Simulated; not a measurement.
# Quasi-harmonic thermodynamics of AgBr (Fm-3m)

Aim: the lattice, expansion, heat capacity and bulk modulus of AgBr as it warms.

What experiment has found for this phase:
- volume expansion coefficient 102.3 1e-6/K near room temperature (given in “Descriptors for thermal expansion in solids”, 2017, arXiv:1701.03966)

Main program and level: unnamed code; DFT LDA, scalar-relativistic, plane waves, PAW.

The database entry behind the starting cell differs from later determinations by our own check (about 0.6 % short of the room-temperature cell), so it need not match the best structure at ambient conditions.

## Step 1: The starting structure

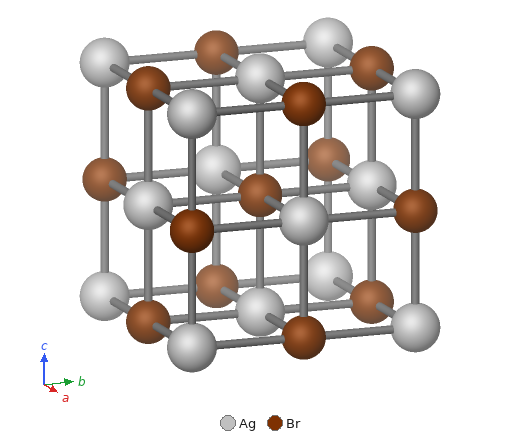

The starting structure, seen slightly off an axis (silver light grey, bromine brown). This picture shows the conventional cell, with its axes. Some periodic images of atoms are drawn too.

Structure file:

```cif
data_structure
_symmetry_space_group_name_H-M 'P 1'
_symmetry_Int_Tables_number 1
_cell_length_a 4.0590
_cell_length_b 4.0590
_cell_length_c 4.0590
_cell_angle_alpha 60.000
_cell_angle_beta 60.000
_cell_angle_gamma 60.000
_cell_volume 47.29
loop_
_atom_site_label
_atom_site_type_symbol
_atom_site_fract_x
_atom_site_fract_y
_atom_site_fract_z
_atom_site_occupancy
Ag1 Ag 0.00000 0.00000 0.00000 1
Br2 Br 0.50000 0.50000 0.50000 1
```

## Step 2: A first coarse run

Before spending time, one coarse run tells the gap and the pressure of the starting cell.

Contents of input.yaml:

```yaml
crystal:
  lattice:
    - [0.0, 2.87015, 2.87015]
    - [2.87015, 0.0, 2.87015]
    - [2.87015, 2.87015, 0.0]
  atoms:
    - { symbol: Ag, position: [0.0, 0.0, 0.0] }
    - { symbol: Br, position: [0.5, 0.5, 0.5] }
kpoints:
  mp_grid: { grid: [6, 6, 6] }
hamiltonian:
  xc: lda
scf:
  occupations: { method: gaussian, width: 0.1 }
output:
  forces: true
  stress: true
  eigenvalues: true
```

Started as:

```bash
dft run input.yaml --threads 4 --pin off --max-ram 8192MiB --backend cpu --events-out ev --progress --plain --runs-dir out
```

Numbers of over 12 decimals in the logs are rounded to 6 here.

Log:

```text
Engine: dft, aarch64-unknown-linux-gnu
Pseudopotentials: kind: paw
Pseudopotential: Ag, paw, valence charge 19, recommended cutoff 420 eV (normal), Ag.paw
Pseudopotential: Br, paw, valence charge 7, recommended cutoff 420 eV (normal), Br.paw
Functional definition: SPW92
  exchange = slater_x
  correlation = pw_c
Crystal: 2 atoms, lattice volume = 47.287 Å³
Basis set: ecut = 420 eV, 941 PW (Γ)
Bands: 17, of which v1, the nominal top of the filled ones, is band 13 counted from 1 (12 counted from 0)
Symmetry: 48 space group operations
Space group: Fm-3m (ITA 225), of the structure as read, at distance tolerance 3.6e-5 Å
k-points: 16 of 216
Non-local potential: Ag, projectors of the file, l = 0: 3, l = 1: 2, l = 2: 2, l = 3: 1
Non-local potential: Br, projectors of the file, l = 0: 2, l = 1: 2, l = 2: 2
PAW form: soft (Blöchl's): semilocal exchange-correlation on the pseudo side does not see the compensation charge
PAW frozen core: Ag, regenerated for the run's functional, and the local potential with it (the file was generated under x = pbe(κ = 0.804, μ = 0.219515), c = pbe(β = 0.066725))
PAW frozen core: Br, regenerated for the run's functional, and the local potential with it (the file was generated under x = pbe(κ = 0.804, μ = 0.219515), c = pbe(β = 0.066725))
PAW one-centre angular grid: Ag, 590 points (default); XC on 64 Gauss nodes
PAW one-centre angular grid: Br, 110 points (default); XC on 64 Gauss nodes
Initial density: superposition of atomic densities (neutral atoms: chi_scale 0, normalization atom), corrected by the library's trained network
Initial wavefunctions: pseudopotential atomic-orbital guess
Functional: x = slater, c = lda
SCF iter   1: F=—  HF=-10152.424437 eV  |F-HF|=—  |Δ(HF+E_count)|=         —  Δρ=9.30e-3  dr2=3.38e-2  ethr=1.77e-3  ⟨swp⟩=5.7  Hψ=1270  notcnv=0
preconditioner: auto → none  [insulator: Δε(μ)=0.277 eV  Ē_g=10.376 eV  σ=0.100 eV  W_gap=0.92  n_scr=14 (ndim 8)  ℏωp=22.9 eV  f_vac=0.022  D(μ)=0.04/eV (n_scr^D=0)  ε∞_Penn≈5.9]
SCF iter   2: F=—  HF=-10152.417893 eV  |F-HF|=—  |Δ(HF+E_count)|=   6.54e-3  Δρ=4.55e-3  dr2=6.64e-3  ethr=1.30e-4  ⟨swp⟩=2.8  Hψ=613  notcnv=0
SCF iter   3: F=—  HF=-10152.415963 eV  |F-HF|=—  |Δ(HF+E_count)|=   1.93e-3  Δρ=1.83e-3  dr2=7.05e-4  ethr=2.55e-5  ⟨swp⟩=2.5  Hψ=447  notcnv=0
SCF iter   4: F=—  HF=-10152.415806 eV  |F-HF|=—  |Δ(HF+E_count)|=   1.57e-4  Δρ=4.73e-4  dr2=6.26e-5  ethr=2.71e-6  ⟨swp⟩=2.1  Hψ=418  notcnv=0
SCF iter   5: F=—  HF=-10152.415773 eV  |F-HF|=—  |Δ(HF+E_count)|=   3.30e-5  Δρ=3.53e-5  dr2=2.78e-7  ethr=2.41e-7  ⟨swp⟩=1.3  Hψ=286  notcnv=0
SCF iter   6: F=-10152.415773 eV  HF=-10152.415773 eV  |F-HF|=2.14e-9  |Δ(HF+E_count)|=   1.71e-8  Δρ=5.10e-6  dr2=5.58e-9  ethr=3.85e-10  ⟨swp⟩=6.9  Hψ=1382  notcnv=0
SCF 1 converged in 6 iterations: F = -10152.415773 eV  dr2 = 5.58e-9
  greatest PAW one-centre occupation: 1.002 electrons in one spin orbital (limit 2), on the Ag atom at site 0 (counted from 0), in its partial waves of l = 0
SCF converged after 6 iterations
Free energy (F): -10152.415773 eV
Harris-Foulkes:  -10152.415773 eV  (|F-HF|=2.14e-9)
Internal energy: -10152.415731 eV  (E = F + TS)
E sigma→0 (E₀):  -10152.415752 eV
Entropy (-TS):   -0.000042 eV (-0.021 meV/atom)
Fermi energy:    8.093545 eV
--- Per-component energies (eV) ---
  E_band       = -370.455108
  E_kinetic    = 661.238079
  E_local      = -3329.593442  (includes V_loc(G=0)·N_el)
  E_nonlocal   = 161.741897
  E_hartree    = 1451.482122
  E_xc         = -442.545476
  E_vxc        = -336.474502  (∫ρ·V_xc dr)
  E_paw        = -5934.351979  (= ΣΔE_a)
  E_vpaw       = -430.336013  (= ΣTr[D̂ρ^β])
  E_aug_tail   = 0.000264  (compensation charges beyond the density's cutoff)
  E_ewald      = -2721.318514
  E_core_change = 0.931319  (= ΣΔE_core)
  E_smearing   = -0.000042  (= −TS)
  E_closure    = 0.000000  (closes the sum)
  Σ components = -10152.415773   (vs F -10152.415773, Δ=0.00e0)
--- Forces (eV/Å), atoms counted from 1 ---
  atom   1  Ag    -0.00000000     0.00000000     0.00000000
  atom   2  Br     0.00000000    -0.00000000     0.00000000
  max |Σ_I F_I| component: 7.89e-31 eV/Å
--- Stress (GPa, compression-positive) ---
       -4.191672      -0.000000       0.000000
        0.000000      -4.191672       0.000000
        0.000000      -0.000000      -4.191672
  P = ⅓ Tr σ = -4.1917 GPa (-41.917 kbar)
--- Band table (eV; the first three rows and the last of 16) ---
  k-point 0: bands = [... 9 lower, 5.0255, 5.9479, 5.9479, 5.9479, 8.2563, 17.7307, 17.7307, 17.7307]
  k-point 1: bands = [... 9 lower, 5.1012, 5.4945, 6.6403, 6.6403, 9.6261, 15.7601, 16.8759, 16.8759]
  k-point 2: bands = [... 9 lower, 5.2590, 5.5836, 7.5030, 7.5030, 11.1455, 14.3303, 15.1686, 15.1686]
  k-point 15: bands = [... 9 lower, 5.4491, 5.4624, 5.5326, 6.1851, 10.6864, 14.9986, 15.8650, 15.9595]
```

Wall time 0.45 s (4 threads of Arm Neoverse V1, shared host); peak memory 0.28 GiB; 1.1 s of CPU time.

This step gave:

```
pressure          : -4.192 GPa
volume per atom   : 23.64 Å³
gap on the k-mesh : 0.3761 eV
```

The start is under -4.2 GPa at this level and looks like an insulator or semiconductor on this mesh.

## Step 3: Relaxation

Phonons are second derivatives about a minimum, so cell and atoms are relaxed first, inside the symmetry of the start.

input.yaml, the sections that differ from step 2:

```yaml
kpoints:
  mp_grid: { grid: [10, 10, 10] }
scf:
  occupations: { method: gaussian, width: 0.02 }
output:
  forces: true
  stress: true
  eigenvalues: true
  write_density: true
  write_potential: true
  elf: true
  volumetric_format: npy
relax:
  adjacent_minimum: "off"
  f_tol: 0.005
  max_steps: 80
  cell: { stress_tol: 0.05 }
# crystal, hamiltonian: as in step 2
```

Log:

```text
[...]
Crystal: 2 atoms, lattice volume = 47.287 Å³
Basis set: ecut = 420 eV, 941 PW (Γ)
Bands: 17, of which v1, the nominal top of the filled ones, is band 13 counted from 1 (12 counted from 0)
Symmetry: 48 space group operations
[...]
k-points: 47 of 1000
[...]
SCF iter   1: F=—  HF=-10152.426348 eV  |F-HF|=—  |Δ(HF+E_count)|=         —  Δρ=9.33e-3  dr2=3.40e-2  ethr=1.77e-3  ⟨swp⟩=5.1  Hψ=3951  notcnv=0
[...]
SCF iter   6: F=-10152.417604 eV  HF=-10152.417604 eV  |F-HF|=2.75e-9  |Δ(HF+E_count)|=   2.89e-8  Δρ=5.37e-6  dr2=6.54e-9  ethr=3.85e-10  ⟨swp⟩=10.9  Hψ=6170  notcnv=0
SCF 1 converged in 6 iterations: F = -10152.417604 eV  dr2 = 6.54e-9
[...]
relax step   1: F+E_penalty+E_count = -10152.41760351 eV  Δ(F+E_penalty+E_count) = +0.000e0 eV  max|allowed force component| = 3.497e-29 eV/Å  Δτ_max = 0.0000 Å  P = -4.216 GPa  Ω = 47.287 Å³  (6 SCF iters, dr2 threshold 1.00e-7 eV, accepted)
Crystal: 2 atoms, lattice volume = 42.188 Å³
Basis set: ecut = 420 eV, 869 PW (Γ)
[...]
iter 1 solved again at ethr=4.37e-6 eV; its pass at ethr=3.10e-3 eV (dr2=1.14e-3 eV) is discarded
[...]
SCF iter   5: F=-10152.464044 eV  HF=-10152.464044 eV  |F-HF|=2.02e-8  |Δ(HF+E_count)|=   5.63e-7  Δρ=1.85e-5  dr2=5.81e-8  ethr=7.69e-10  ⟨swp⟩=8.5  Hψ=6037  notcnv=0
SCF 2 converged in 5 iterations: F = -10152.464044 eV  dr2 = 5.81e-8
relax step   2: F+E_penalty+E_count = -10152.46404363 eV  Δ(F+E_penalty+E_count) = -4.644e-2 eV  max|allowed force component| = 2.564e-30 eV/Å  Δτ_max = 0.0000 Å  P = +2.140 GPa  Ω = 42.188 Å³  energy of the carried Pulay correction = +9.561e-4 eV  (5 SCF iters, dr2 threshold 2.00e-7 eV, accepted)
Crystal: 2 atoms, lattice volume = 43.777 Å³
[...]
SCF iter   4: F=-10152.472056 eV  HF=-10152.472056 eV  |F-HF|=1.72e-8  |Δ(HF+E_count)|=   2.84e-6  Δρ=1.54e-5  dr2=3.88e-8  ethr=7.69e-10  ⟨swp⟩=8.9  Hψ=6566  notcnv=0
SCF 3 converged in 4 iterations: F = -10152.472056 eV  dr2 = 3.88e-8
relax step   3: F+E_penalty+E_count = -10152.47205602 eV  Δ(F+E_penalty+E_count) = -8.012e-3 eV  max|allowed force component| = 3.320e-30 eV/Å  Δτ_max = 0.0000 Å  P = -0.366 GPa  Ω = 43.777 Å³  energy of the carried Pulay correction = +6.466e-4 eV  (4 SCF iters, dr2 threshold 2.00e-7 eV, accepted)
[...]
relax step   4: F+E_penalty+E_count = -10152.47239494 eV  Δ(F+E_penalty+E_count) = -3.389e-4 eV  max|allowed force component| = 9.499e-30 eV/Å  Δτ_max = 0.0000 Å  P = -0.025 GPa  Ω = 43.538 Å³  energy of the carried Pulay correction = +6.926e-4 eV  (3 SCF iters, dr2 threshold 2.00e-7 eV, accepted)
[...]
SCF iter   6: F=-10152.471622 eV  HF=-10152.471622 eV  |F-HF|=1.82e-12  |Δ(HF+E_count)|=  1.46e-11  Δρ=6.49e-8  dr2=5.70e-13  ethr=1.00e-12  ⟨swp⟩=6.0  Hψ=3627  notcnv=0
SCF 5 converged in 6 iterations: F = -10152.471622 eV  dr2 = 5.70e-13
relax step   5: F+E_penalty+E_count = -10152.47162163 eV  Δ(F+E_penalty+E_count) = +7.733e-4 eV  max|allowed force component| = 5.423e-30 eV/Å  Δτ_max = 0.0000 Å  P = -0.019 GPa  Ω = 43.538 Å³  stress off target by 1.92e-2 GPa  SCF on the basis re-selected at this cell (its energy is not comparable with the rows above)  (6 SCF iters)
basis re-selected at this cell: Δ(F+E_penalty+E_count) = +7.733e-4 eV, ΔP = +0.005 GPa vs the last step (what re-selecting the basis moved, of the pressure what is left beyond the Pulay correction that the steps carried, after the strain that the cell walked since its last selection, with what the two solves' SCF thresholds leave and, on support functions, any second-order correction that the steps lacked; it is no measure of the basis error at this ecutwfc). The dense FFT grid was sized anew with the basis: this SCF ran on 27×27×27 points, the steps before it on 30×30×30, so part of this shift can come from that change (see relax.cell in the input reference). [rest of the remark cut]
SCF converged after 6 iterations
Free energy (F): -10152.471622 eV
[...]
Internal energy: -10152.471622 eV  (E = F + TS)
E sigma→0 (E₀):  -10152.471622 eV
Fermi energy:    9.531379 eV
[...]
--- Stress (GPa, compression-positive) ---
       -0.019202      -0.000000      -0.000000
        0.000000      -0.019202      -0.000000
       -0.000000      -0.000000      -0.019202
  P = ⅓ Tr σ = -0.0192 GPa (-0.192 kbar)
--- Band table (eV; the first three rows and the last of 47) ---
  k-point 0: bands = [... 9 lower, 6.0941, 7.0974, 7.0974, 7.0974, 9.7215, 19.1786, 19.1786, 19.1786]
  k-point 1: bands = [... 9 lower, 6.1270, 6.7655, 7.4745, 7.4745, 10.3870, 18.0438, 18.9735, 18.9735]
  k-point 2: bands = [... 9 lower, 6.2203, 6.6346, 8.1142, 8.1142, 11.5668, 16.7723, 17.9724, 17.9724]
  k-point 46: bands = [... 9 lower, 6.6456, 6.6474, 6.7071, 7.4434, 12.6594, 16.5401, 16.7968, 17.2711]
--- Relaxed structure (4 steps of the walk, 4 accepted, 1 SCFs on fresh bases) ---
  F+E_penalty+E_count = -10152.47162163 eV   max|allowed force component| = 5.423e-30 eV/Å   (the final SCF, on the basis selected at the relaxed cell)
  cell:  # Å, volume = 43.5375 Å³
    - [0, 2.792187, 2.792187]
    - [2.792187, 0, 2.792187]
    - [2.792187, 2.792187, 0]
  atoms:
    - { symbol: Ag, position: [0, 0, 0] }
    - { symbol: Br, position: [0.5, 0.5, 0.5] }
```

Elapsed: 3.5 s, on 4 threads; peak memory 0.34 GiB.

The steps of the relaxation:

| step | energy less that of the first step (eV) | largest force component (eV/Å) | pressure (GPa) | volume (Å³) |
| --- | --- | --- | --- | --- |
| 1 | 0.0000 | 0.0000 | -4.22 | 47.29 |
| 2 | -0.0464 | 0.0000 | 2.14 | 42.19 |
| 3 | -0.0545 | 0.0000 | -0.37 | 43.78 |
| 4 | -0.0548 | 0.0000 | -0.02 | 43.54 |
| 5* | -0.0540 | 0.0000 | -0.02 | 43.54 |

Relaxation steps marked * repeat the geometry before them on a plane-wave basis chosen anew for their cell, so energy and pressure can jump there.

The run keeps the 48 symmetry operations that it works with, so distortions that break them were not tested.

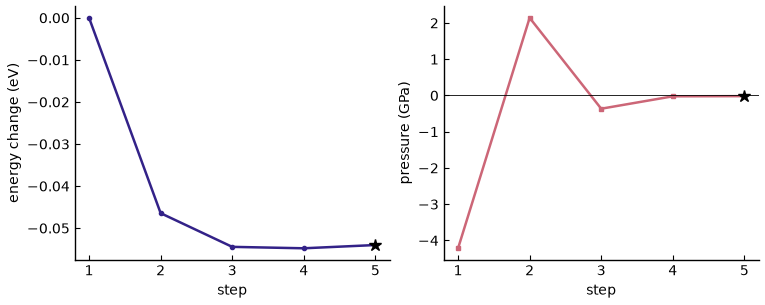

Energy and pressure along the relaxation. Stars mark steps on a basis chosen anew.

| conventional cell, symmetrised | before | after | change |
| --- | --- | --- | --- |
| a (Å) | 5.740 | 5.584 | -2.7 % |
| b (Å) | 5.740 | 5.584 | -2.7 % |
| c (Å) | 5.740 | 5.584 | -2.7 % |
| volume (Å³/atom) | 23.64 | 21.77 | -7.9 % |

The relaxed structure:

```cif
data_structure
_symmetry_space_group_name_H-M 'P 1'
_symmetry_Int_Tables_number 1
_cell_length_a 3.9487
_cell_length_b 3.9487
_cell_length_c 3.9487
_cell_angle_alpha 60.000
_cell_angle_beta 60.000
_cell_angle_gamma 60.000
_cell_volume 43.54
loop_
_atom_site_label
_atom_site_type_symbol
_atom_site_fract_x
_atom_site_fract_y
_atom_site_fract_z
_atom_site_occupancy
Ag1 Ag 0.00000 0.00000 0.00000 1
Br2 Br 0.50000 0.50000 0.50000 1
```

Numbers from this step:

| Quantity | Value |
| --- | --- |
| pressure | -0.01920 GPa |
| gap on the k-mesh | 0.3823 eV |
| volume per atom | 21.77 Å³ |

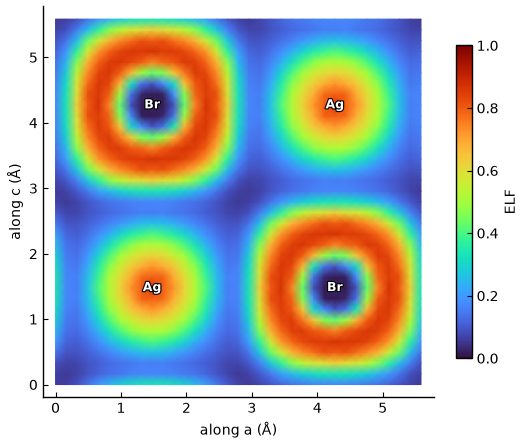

ELF in the ac plane of the conventional cell at fractional y = 0.000, with atoms of Ag and Br within 0.2 Å of it. It is the smooth field of the valence electrons, not physical close to the nuclei. The map starts off the cell's origin, so that atoms lie inside it.

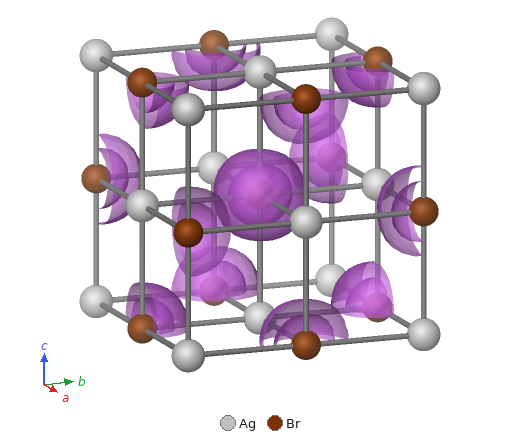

Surface of ELF = 0.79.

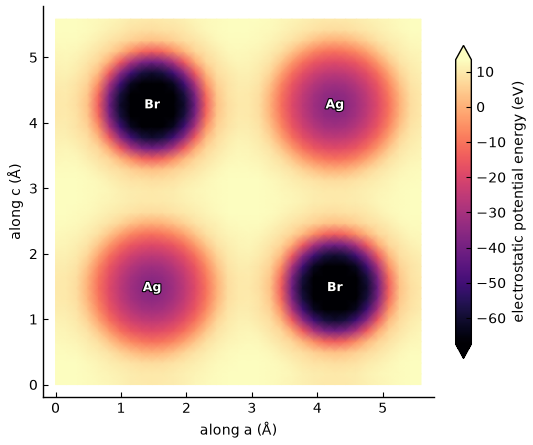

Electrostatic potential energy in the ac plane of the conventional cell at fractional y = 0.000, with atoms of Ag and Br within 0.2 Å of it. With pseudopotentials it is smooth inside the atoms' cores, unlike the true potential. The map starts off the cell's origin, so that atoms lie inside it.

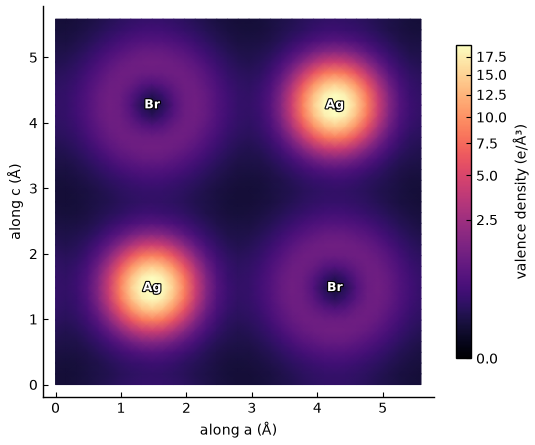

Valence density in the ac plane of the conventional cell at fractional y = 0.000, with atoms of Ag and Br within 0.2 Å of it. It is the smooth field of the valence electrons, not physical close to the nuclei. The map starts off the cell's origin, so that atoms lie inside it. The colour scale is stretched toward low values.

The relaxation ends with a pressure of -0.02 GPa.

(Part 1 of 4 ends here.)

[Logs are printed without paths, hosts, clocks, repeated set-up lines and the standing remarks that a program may print on its own settings, such as how far it seeks lower states.]

[Hosts, paths, dates, database ids (printed as entryN), source tags and the programs' standing remarks are cut or masked in the printed files.]

[A step with changed settings may run another functional than the one named; its input shows which.]
